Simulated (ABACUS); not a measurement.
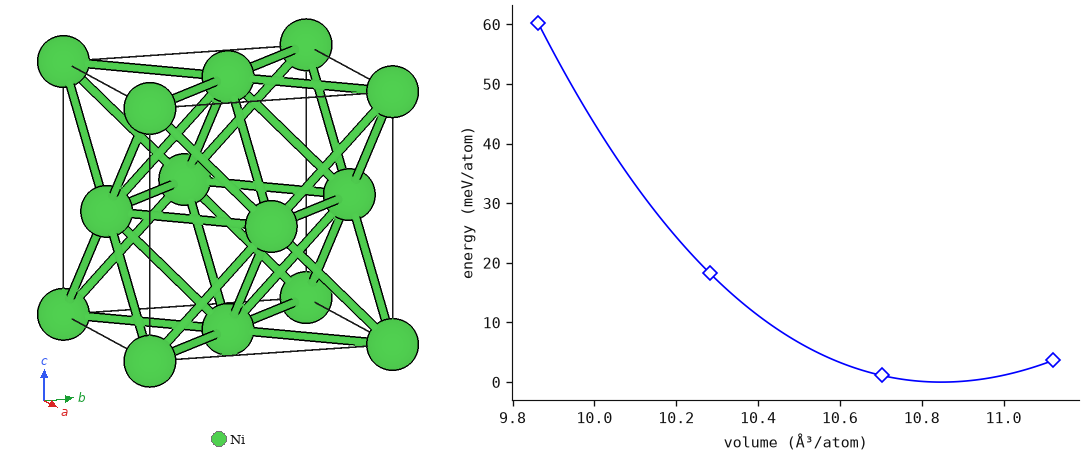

The picture above shows the energy against volume for Ni, space group Fm-3m (No. 225). The conventional cell is drawn beside the plot.

Starting cell:
```yaml
crystal:
  lattice:
    - [0.00000, 1.73757, 1.73757]
    - [1.73757, 0.00000, 1.73757]
    - [1.73757, 1.73757, 0.00000]
  atoms:
    - { symbol: Ni, position: [0.00000, 0.00000, 0.00000] }
```

Calculation (ABACUS 3.10.1): DFT in plane waves or numerical atomic orbitals with pseudopotentials, collinear spins; energies at scaled volumes of the given cell, shape and fractions fixed, counted from the fit's minimum, third-order Birch-Murnaghan fit. Level: HCTH407, collinear spin.

- k mesh: 10×10×10
- occupations: Fermi–Dirac
- smearing width: 0.05 eV
- potentials: PseudoDojo NC SR 0.5 PBE stringent
- wave cutoff: 1429 eV
- density cutoff: 5714 eV
- program settings: basis pw

From this curve and the settings, what does the calculation give for the pressure at the same points?

The pressure falls from 21.45 GPa at volume 9.86 Å³/atom to −4.25 GPa at 11.12 Å³/atom, and changes sign near 10.85 Å³/atom.

| volume (Å³/atom) | pressure (GPa) |
| --- | --- |
| 9.86 | 21.45 |
| 10.28 | 10.83 |
| 10.70 | 2.42 |
| 11.12 | −4.25 |

Cost: 4 of the runs behind this (HCTH407 equation of state) needed 20 to 30 s of wall time each, on 4 MPI ranks of AMD EPYC 7R43 (Zen 3). The hosts were shared, so the times are rough.
